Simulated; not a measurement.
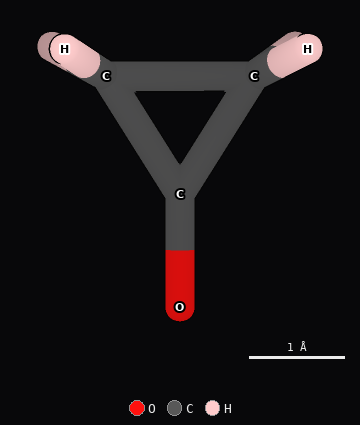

**Figure 1.** The structure as given in the input (stick view, seen on its broad side). Bond lengths as drawn: C–C 1.46 to 1.56 Å, C–H 1.09 Å and C–O 1.19 Å.

## Single-point calculation, with input and output: C3H4O

- system: C3H4O, SMILES O=C1CC1
- method: RKS wB97/6-31G*

The geometry comes from this level: PBE0-D4/def2-TZVP. Figures and captions count atoms from 1; the log counts them from 0 in places.

### Log
```
Functional definition: wB97
  name "wB97"
  cite "Chai & Head-Gordon, J. Chem. Phys. 128, 084106 (2008) doi:10.1063/1.2834918"
  cite "Becke, J. Chem. Phys. 107, 8554 (1997) doi:10.1063/1.475007"
  parameter omega = 0.4/bohr
  parameter cx1 = 1.13116
  parameter cx2 = -2.74915
  parameter cx3 = 12.0900
  parameter cx4 = -5.71642
  parameter css1 = -2.55352
  parameter css2 = 11.8926
  parameter css3 = -26.9452
  parameter css4 = 17.0927
  parameter cos1 = 3.99051
  parameter cos2 = -17.0066
  parameter cos3 = 1.07292
  parameter cos4 = 8.88211
  # The coefficients of nought are those of the uniform gas.
  exchange = spin_sum(e_x_unif_sr(omega)*poly(b97_u_x, 1, cx1, cx2, cx3, cx4)) + exact_x_lr(omega)
  correlation = spin_sum(e_c_pw_same_spin*poly(b97_u_same, 1, css1, css2, css3, css4))
      + integral(e_c_pw_opposite_spin*poly(b97_u_opposite, 1, cos1, cos2, cos3, cos4))
these checks for a lower state are left out or cut short: stability, starts, cluster_reference, orbital_swaps, neighbouring_geometries, increment
1555 factors; integrals over basis functions are off by at most 2.8e-9 eV
405 factors; integrals over basis functions are off by at most 1.8e-9 eV
mean field evaluation 1: about -5217.4455 eV, gradient 3.9e1 eV
mean field evaluation 2: about -5217.0971 eV, gradient 4.6e1 eV
mean field evaluation 4: about -5220.4600 eV, gradient 1.7e0 eV
mean field evaluation 8: about -5220.4701 eV, gradient 1.2e-1 eV
mean field evaluation 16: about -5220.4702 eV, gradient 1.4e-5 eV
mean field -5220.47021804 eV, -191.8487419511 hartree, gradient 2.0e-8 eV, S^2 0.000000; 0 other end points of the search recorded, 0 dependent functions left out
the calculation of the forces begins
reference -5220.47021749 eV, -191.8487419311 hartree; 15, 15 occupied and 53, 53 virtual orbitals, 1555 factors
Total energy: -5220.47021749 eV, -191.8487419311 hartree
Atom 0 at    -1.855036     0.501649     0.856902 Å, force    -0.936629     0.255329     0.433378 eV/Å
Atom 1 at    -0.806141     0.215746     0.371394 Å, force     0.343265    -0.093615    -0.158677 eV/Å
Atom 2 at     0.542550     0.641250     0.003636 Å, force     0.206147    -0.046683    -0.092607 eV/Å
Atom 3 at     0.022797    -0.803377    -0.268543 Å, force     0.199918    -0.063882    -0.095806 eV/Å
Atom 4 at     0.667794     1.299725    -0.849696 Å, force     0.026398     0.093063    -0.127972 eV/Å
Atom 5 at     1.281267     0.770597     0.787860 Å, force     0.115691     0.016006     0.110215 eV/Å
Atom 6 at    -0.187210    -1.076732    -1.297436 Å, force    -0.022086    -0.041623    -0.153415 eV/Å
Atom 7 at     0.426180    -1.606058     0.340082 Å, force     0.067295    -0.118594     0.084884 eV/Å
Dipole moment:     0.509333    -0.138834    -0.235744 e Å
Checks for a lower state left out: stability, starts, cluster_reference, orbital_swaps, neighbouring_geometries, increment
```

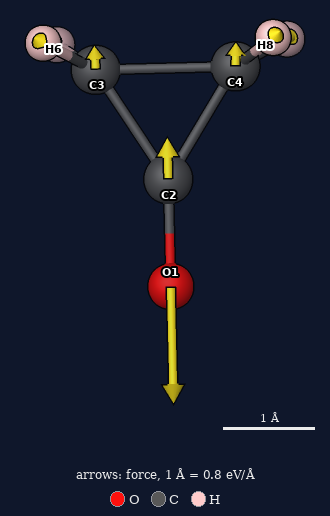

**Figure 2.** Forces on the atoms as yellow arrows (ball-and-stick view, seen at a tilt; atoms are numbered from 1 in the order of the input). The largest act on O1 (1.06 eV/Å); C2 (0.39 eV/Å). The geometry is not a stationary point of this energy.

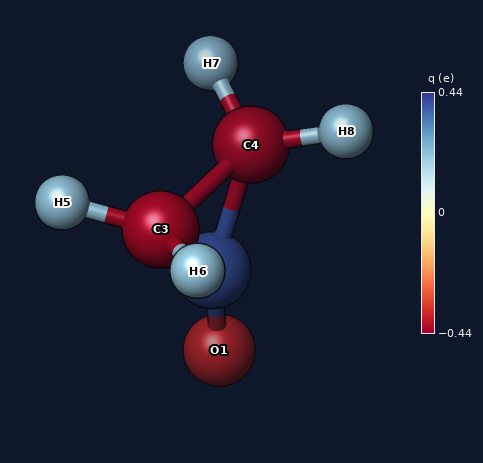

**Figure 3.** Mulliken charges, as the colour of each atom (ball-and-stick view, seen at a tilt; atoms are numbered from 1 in the order of the input). By element: O −0.37, C −0.42 to +0.40 and H +0.20 e.

This output came from the following input.

### The input
```yaml
crystal:
  periodic: [false, false, false]
  atoms:
    - {symbol: O, position_ang: [-1.855036, 0.501649, 0.856902]}
    - {symbol: C, position_ang: [-0.806141, 0.215746, 0.371394]}
    - {symbol: C, position_ang: [0.542550, 0.641250, 0.003636]}
    - {symbol: C, position_ang: [0.022797, -0.803377, -0.268543]}
    - {symbol: H, position_ang: [0.667794, 1.299725, -0.849696]}
    - {symbol: H, position_ang: [1.281267, 0.770597, 0.787860]}
    - {symbol: H, position_ang: [-0.187210, -1.076732, -1.297436]}
    - {symbol: H, position_ang: [0.426180, -1.606058, 0.340082]}
basis:
  gaussian: {orbitals: "6-31G*"}
hamiltonian: {xc: {name: wB97}}
accuracy: high
scf: {lower_state_search: off}
output: {forces: true}
```

Launch command:
```bash
dft run in.yaml --threads 2 --pin off --events-out ev --progress --plain --max-ram 4352MiB
```

### Results in brief

| quantity | value |
| --- | --- |
| outcome | converged |
| total energy | −5220.4702 eV |
| largest force (length of the vector) | 1.063 eV/Å |
| dipole moment | 2.78 D |
| hardware | 2 threads of Arm Neoverse V1, 23 GiB of memory available, shared host |
| wall time | 7.5 s (CPU time 14 s) |
| peak memory | 0.37 GiB |
